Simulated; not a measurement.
**MgF$_{2}$: field-gradient calculation**

The run: field-gradient calculation of MgF$_{2}$ (12 atoms in the cell). Method and program: DFT, PBE, plane-wave PAW, default files, scalar-relativistic, frozen cores, no spin polarisation.

The structure derives from a Materials Project entry.

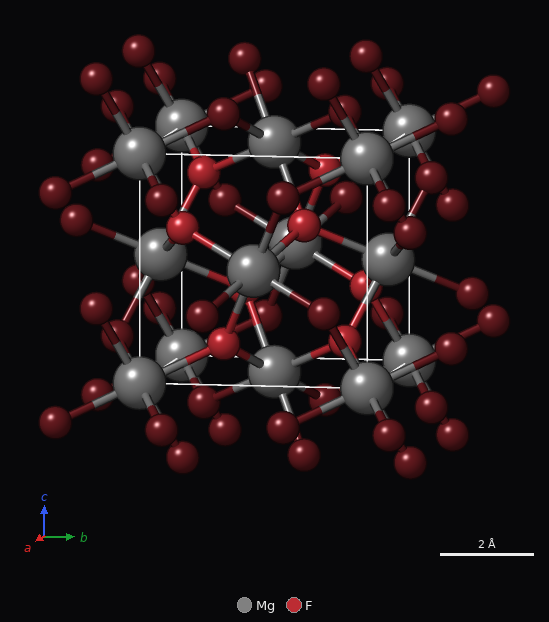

*The structure as given in the input (ball-and-stick view of the cell of the calculation, seen slightly off an axis; neighbours outside the cell are drawn fainter).*

### Input
```yaml
crystal:
  lattice:
    - [5.012339, 0.0, 0.0]
    - [0.0, 5.012339, 0.0]
    - [0.0, 0.0, 5.012339]
  atoms:
    - { symbol: Mg, position: [0.0, 0.5, 0.5] }
    - { symbol: Mg, position: [0.5, 0.5, 0.0] }
    - { symbol: Mg, position: [0.5, 0.0, 0.5] }
    - { symbol: Mg, position: [0.0, 0.0, 0.0] }
    - { symbol: F, position: [0.339927, 0.160073, 0.839927] }
    - { symbol: F, position: [0.160073, 0.839927, 0.339927] }
    - { symbol: F, position: [0.839927, 0.339927, 0.160073] }
    - { symbol: F, position: [0.660073, 0.660073, 0.660073] }
    - { symbol: F, position: [0.339927, 0.339927, 0.339927] }
    - { symbol: F, position: [0.160073, 0.660073, 0.839927] }
    - { symbol: F, position: [0.839927, 0.160073, 0.660073] }
    - { symbol: F, position: [0.660073, 0.839927, 0.160073] }
kpoints:
  mp_grid: { grid: [5, 5, 5] }
scf:
  occupations: { method: fermi_dirac, width: 0.02 }
hamiltonian:
  xc: pbe
  pseudopotentials: { kind: paw, frozen_core: stored }
output:
  forces: true
  stress: true
  populations: true
  efg: { quadrupole_moments_barn: { Mg: 0.1994 } }
```

Run on 1 thread of AMD EPYC (Zen 5), 64 GiB of memory available, shared host.

Command:
```bash
dft run input.yaml --threads 1 --pin off --max-ram 3072MiB --backend cpu --events-out ev --progress --plain --runs-dir out
```

### What the program printed
```
Engine: dft, x86_64-unknown-linux-gnu
Pseudopotentials: kind: paw
Pseudopotential: Mg, paw, valence charge 10, recommended cutoff 420 eV (normal), Mg.paw
Pseudopotential: F, paw, valence charge 7, recommended cutoff 420 eV (normal), F.paw
Functional definition: PBE
  parameter kappa = 0.804
  parameter beta = 0.06672455060314922
  exchange = pbe_x(kappa = kappa, mu = beta*pi^2/3)
  correlation = pbe_c(beta = beta)
Crystal: 12 atoms, lattice volume = 125.928 Å³
Basis set: ecut = 420 eV, 2517 PW (Γ), exchange–correlation on 72×72×72 points (8 copies of the dense FFT grid, shifted against one another)
Bands: 60, of which v1, the nominal top of the filled ones, is band 48 counted from 1 (47 counted from 0)
Symmetry: 24 space group operations
Space group: Pa-3 (ITA 205), of the structure as read, at distance tolerance 5.0e-5 Å
k-points: 11 of 125
Non-local potential: Mg, projectors of the file, l = 0: 3, l = 1: 2, l = 2: 1
Non-local potential: F, projectors of the file, l = 0: 2, l = 1: 2, l = 2: 1
PAW form: soft (Blöchl's): semilocal exchange-correlation on the pseudo side does not see the compensation charge
PAW one-centre angular grid: Mg, 110 points (default); XC on 64 Gauss nodes
PAW one-centre angular grid: F, 110 points (default); XC on 64 Gauss nodes
Initial density: superposition of atomic densities (neutral atoms: chi_scale 0, normalization atom), corrected by the library's trained network
Initial wavefunctions: pseudopotential atomic-orbital guess
Functional: x = pbe(κ = 0.804, μ = 0.2195149727645171), c = pbe(β = 0.06672455060314922)
SCF iter   1: F=—  HF=-14181.414437 eV  |F-HF|=—  |Δ(HF+E_count)|=         —  Δρ=7.41e-4  dr2=2.58e-4  ethr=1.77e-3  ⟨swp⟩=6.4  Hψ=2836  notcnv=0  defer=15
preconditioner: auto → Resta (q_TF=auto, 2.608 Å⁻¹)  ε∞=2.9  [insulator: Δε(μ)=6.733 eV  Ē_g=19.235 eV  σ=0.020 eV  W_gap=1.00  n_scr=32 (ndim 8)  ℏωp=26.5 eV  f_vac=0.012  D(μ)=0.00/eV (n_scr^D=0)  ε∞_Penn≈2.9]
SCF iter   2: F=—  HF=-14181.415362 eV  |F-HF|=—  |Δ(HF+E_count)|=   9.25e-4  Δρ=4.27e-4  dr2=9.61e-5  ethr=2.69e-7  ⟨swp⟩=2.5  Hψ=1379  notcnv=0  defer=57
SCF iter   3: F=—  HF=-14181.415579 eV  |F-HF|=—  |Δ(HF+E_count)|=   2.17e-4  Δρ=1.29e-4  dr2=1.17e-5  ethr=1.00e-7  ⟨swp⟩=2.0  Hψ=1002  notcnv=0  defer=57
SCF iter   4: F=—  HF=-14181.415576 eV  |F-HF|=—  |Δ(HF+E_count)|=   3.06e-6  Δρ=3.23e-5  dr2=5.26e-7  ethr=1.22e-8  ⟨swp⟩=2.0  Hψ=903  notcnv=0  defer=57
iter 5 did not close the SCF: its close was put off for the readings that it lacked (scf_convergence_deferred on its scf_iter line)
SCF iter   5: F=-14181.415577 eV  HF=-14181.415577 eV  |F-HF|=9.81e-8  |Δ(HF+E_count)|=   8.89e-7  Δρ=9.49e-6  dr2=7.66e-8  ethr=5.48e-10  ⟨swp⟩=2.0  Hψ=1058  notcnv=0  defer=57
SCF iter   6: F=-14181.415577 eV  HF=-14181.415577 eV  |F-HF|=3.87e-9  |Δ(HF+E_count)|=   1.08e-7  Δρ=2.24e-6  dr2=4.05e-9  ethr=7.98e-11  ⟨swp⟩=8.4  Hψ=3031  notcnv=0
SCF 1 converged in 6 iterations: F = -14181.415577 eV  dr2 = 4.05e-9
  greatest PAW one-centre occupation: 1.000 electrons in one spin orbital (limit 2), on the Mg atom at site 3 (counted from 0), in its partial waves of l = 0
SCF converged after 6 iterations
Free energy (F): -14181.415577 eV
Harris-Foulkes:  -14181.415577 eV  (|F-HF|=3.87e-9)
Internal energy: -14181.415577 eV  (E = F + TS)
E sigma→0 (E₀):  -14181.415577 eV
Fermi energy:    6.451036 eV
--- Per-component energies (eV) ---
  E_band       = -1583.706889
  E_kinetic    = 1971.192870
  E_local      = -10012.924737  (includes V_loc(G=0)·N_el)
  E_nonlocal   = 967.249473
  E_hartree    = 3555.545840
  E_xc         = -760.813405
  E_vxc        = -976.216911  (∫ρ·V_xc dr)
  E_paw        = -2776.549402  (= ΣΔE_a)
  E_vpaw       = -644.119532  (= ΣTr[D̂ρ^β])
  E_aug_tail   = 0.016710  (compensation charges beyond the density's cutoff)
  E_ewald      = -7125.132926
  E_smearing   = -0.000000  (= −TS)
  E_closure    = 0.000000  (closes the sum)
  Σ components = -14181.415577   (vs F -14181.415577, Δ=0.00e0)
--- Forces (eV/Å), atoms counted from 1 ---
  atom   1  Mg     0.00000000    -0.00000000     0.00000000
  atom   2  Mg     0.00000000     0.00000000     0.00000000
  atom   3  Mg     0.00000000    -0.00000000    -0.00000000
  atom   4  Mg     0.00000000    -0.00000000    -0.00000000
  atom   5  F     -0.00001794     0.00001794    -0.00001794
  atom   6  F      0.00001794    -0.00001794    -0.00001794
  atom   7  F     -0.00001794    -0.00001794     0.00001794
  atom   8  F      0.00001794     0.00001794     0.00001794
  atom   9  F     -0.00001794    -0.00001794    -0.00001794
  atom  10  F      0.00001794     0.00001794    -0.00001794
  atom  11  F     -0.00001794     0.00001794     0.00001794
  atom  12  F      0.00001794    -0.00001794     0.00001794
  max |Σ_I F_I| component: 1.01e-18 eV/Å
--- Stress (GPa, compression-positive) ---
        0.185009      -0.000000       0.000000
       -0.000000       0.185009       0.000000
        0.000000       0.000000       0.185009
  P = ⅓ Tr σ = 0.1850 GPa (1.850 kbar)
--- PAW observables at the nuclei: V_zz in 10²¹ V/m², potentials from the cell's mean, atoms counted from 1 ---
  atom   1  Mg V_zz =    +1.343311   η = 0.0000   by run symmetry: allowed   C_q = +6.4767 MHz
            electrostatic potential = -1100.622100 V   contact ρ = none
  atom   2  Mg V_zz =    +1.343311   η = 0.0000   by run symmetry: allowed   C_q = +6.4767 MHz
            electrostatic potential = -1100.622100 V   contact ρ = none
  atom   3  Mg V_zz =    +1.343311   η = 0.0000   by run symmetry: allowed   C_q = +6.4767 MHz
            electrostatic potential = -1100.622100 V   contact ρ = none
  atom   4  Mg V_zz =    +1.343311   η = 0.0000   by run symmetry: allowed   C_q = +6.4767 MHz
            electrostatic potential = -1100.622100 V   contact ρ = none
  atom   5  F  V_zz =    -5.202696   η = 0.0000   by run symmetry: allowed
            electrostatic potential = -736.850079 V   contact ρ = none
  atom   6  F  V_zz =    -5.202696   η = 0.0000   by run symmetry: allowed
            electrostatic potential = -736.850079 V   contact ρ = none
  atom   7  F  V_zz =    -5.202696   η = 0.0000   by run symmetry: allowed
            electrostatic potential = -736.850079 V   contact ρ = none
  atom   8  F  V_zz =    -5.202696   η = 0.0000   by run symmetry: allowed
            electrostatic potential = -736.850079 V   contact ρ = none
  atom   9  F  V_zz =    -5.202696   η = 0.0000   by run symmetry: allowed
            electrostatic potential = -736.850079 V   contact ρ = none
  atom  10  F  V_zz =    -5.202696   η = 0.0000   by run symmetry: allowed
            electrostatic potential = -736.850079 V   contact ρ = none
  atom  11  F  V_zz =    -5.202696   η = 0.0000   by run symmetry: allowed
            electrostatic potential = -736.850079 V   contact ρ = none
  atom  12  F  V_zz =    -5.202696   η = 0.0000   by run symmetry: allowed
            electrostatic potential = -736.850079 V   contact ρ = none
--- Band table (eV; the first three rows and the last of 11) ---
  k-point 0: bands = ["-68.1810", "-68.1800", "-68.1800", "-68.1800", "-34.9754", "-34.9723", "-34.9723", "-34.9723", "-34.9332", "-34.9332", "-34.9332", "-34.9225", "-34.9225", "-34.9200", "-34.9200", "-34.9200", "-17.6441", "-16.9020", "-16.9020", "-16.9020", "-16.7310", "-16.7310", "-16.7310", "-16.3954", "-0.3141", "-0.3141", "-0.3141", "0.2119", "0.2119", "0.2119", "0.5476", "0.5476", "0.9913", "0.9913", "0.9913", "1.9779", "2.1713", "2.1713", "2.2426", "2.2426", "2.2426", "2.2593", "2.2593", "2.2593", "2.8065", "3.0616", "3.0616", "3.0616", "9.7952", "15.4663", "15.4663", "15.4663", "16.2115", "16.2115", "16.2115", "18.0221", "18.0221", "18.0221", "18.0992", "18.0992"]
  k-point 1: bands = ["-68.1809", "-68.1801", "-68.1800", "-68.1800", "-34.9750", "-34.9724", "-34.9720", "-34.9720", "-34.9326", "-34.9324", "-34.9323", "-34.9236", "-34.9223", "-34.9211", "-34.9209", "-34.9202", "-17.5843", "-16.9994", "-16.8859", "-16.8789", "-16.7474", "-16.7255", "-16.6995", "-16.4282", "-0.4046", "-0.2544", "-0.0883", "0.0709", "0.2654", "0.3308", "0.4225", "0.7047", "0.9572", "0.9685", "1.2245", "1.8690", "1.9633", "2.0402", "2.1955", "2.2010", "2.2155", "2.2739", "2.3083", "2.4490", "2.6998", "2.9853", "3.0101", "3.0511", "10.2437", "14.2588", "15.4543", "15.7082", "16.1440", "16.3424", "17.0060", "17.4589", "17.5844", "17.9447", "18.0714", "18.0799"]
  k-point 2: bands = ["-68.1807", "-68.1804", "-68.1800", "-68.1800", "-34.9741", "-34.9731", "-34.9716", "-34.9716", "-34.9311", "-34.9308", "-34.9298", "-34.9265", "-34.9232", "-34.9229", "-34.9217", "-34.9209", "-17.4217", "-17.2036", "-16.8434", "-16.8205", "-16.7904", "-16.7568", "-16.6167", "-16.5132", "-0.4433", "-0.3050", "0.0458", "0.2482", "0.3979", "0.4639", "0.5613", "0.8073", "0.8609", "1.0627", "1.3521", "1.5198", "1.6500", "1.9724", "2.0219", "2.1898", "2.2256", "2.2295", "2.3652", "2.4865", "2.6850", "2.8727", "2.9889", "3.0229", "11.3489", "12.7560", "15.5972", "15.9238", "16.2489", "16.6394", "16.7482", "17.0989", "17.1391", "17.1648", "18.0893", "18.2536"]
  k-point 10: bands = ["-68.1803", "-68.1803", "-68.1803", "-68.1803", "-34.9737", "-34.9733", "-34.9733", "-34.9732", "-34.9314", "-34.9305", "-34.9305", "-34.9302", "-34.9209", "-34.9209", "-34.9199", "-34.9199", "-17.0784", "-16.9428", "-16.9278", "-16.9278", "-16.8182", "-16.8182", "-16.7961", "-16.7149", "-0.0260", "-0.0260", "0.0074", "0.0820", "0.7467", "0.7467", "0.7790", "0.9693", "1.1854", "1.1854", "1.3352", "1.3352", "1.7199", "1.7199", "1.8926", "1.8926", "2.0965", "2.1934", "2.2074", "2.2074", "2.6339", "2.6397", "2.6788", "2.6788", "13.4852", "14.4145", "14.4145", "14.4980", "15.1754", "15.2621", "15.2621", "15.8552", "18.6599", "18.6599", "18.8455", "18.8455"]
--- Löwdin populations: 12 sites ---
  site symbol       q [e]
     0     Mg      8.3537
     1     Mg      8.3537
     2     Mg      8.3537
     3     Mg      8.3537
     4      F      7.7721
     5      F      7.7721
     6      F      7.7721
     7      F      7.7721
     8      F      7.7721
     9      F      7.7721
    10      F      7.7721
    11      F      7.7721
  spilling = 0.004251 (of n_electrons = 96.000000)
```

### File populations.tsv
```
# site	symbol	l	j	q
# orbitals = lowdin
# n_electrons = 96.000000
# spilling = 0.004251
0	Mg	0_2S	-	1.998597
0	Mg	0_3S	-	0.355213
0	Mg	1_2P	-	5.999873
1	Mg	0_2S	-	1.998597
1	Mg	0_3S	-	0.355213
1	Mg	1_2P	-	5.999873
2	Mg	0_2S	-	1.998597
2	Mg	0_3S	-	0.355213
2	Mg	1_2P	-	5.999873
3	Mg	0_2S	-	1.998597
3	Mg	0_3S	-	0.355213
3	Mg	1_2P	-	5.999873
4	F	0_2S	-	1.930049
4	F	1_2P	-	5.842097
5	F	0_2S	-	1.930049
5	F	1_2P	-	5.842097
6	F	0_2S	-	1.930049
6	F	1_2P	-	5.842097
7	F	0_2S	-	1.930049
7	F	1_2P	-	5.842097
8	F	0_2S	-	1.930049
8	F	1_2P	-	5.842097
9	F	0_2S	-	1.930049
9	F	1_2P	-	5.842097
10	F	0_2S	-	1.930049
10	F	1_2P	-	5.842097
11	F	0_2S	-	1.930049
11	F	1_2P	-	5.842097
```

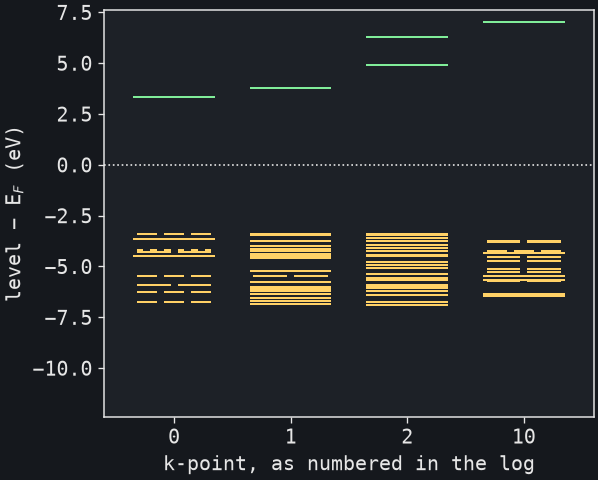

*Kohn–Sham levels near the Fermi level (dotted) at the few k-points that the log prints; levels within 0.02 eV of each other stand side by side.*

Among these points the highest filled and lowest empty levels are 6.73 eV apart, which is the gap on the mesh.

### Summary

| quantity | value |
| --- | --- |
| outcome | converged |
| space group (tolerance 0.01 Å) | Pa-3 (205) |
| electrons treated | 96 |
| free energy | −14181.4156 eV |
| Fermi energy | 6.451 eV |
| gap on the k-point mesh | 6.73 eV |
| pressure | 0.19 GPa |
| field gradient V_zz (10²¹ V/m²) | Mg 1.34, Mg 1.34, Mg 1.34, Mg 1.34, F −5.20, F −5.20, F −5.20, F −5.20 (the first 8 of 12 sites) |
| largest force (length of the vector), held atoms and coordinates included | under 0.001 eV/Å |
| wall time | 1.7 s |
| peak memory | 0.45 GiB |
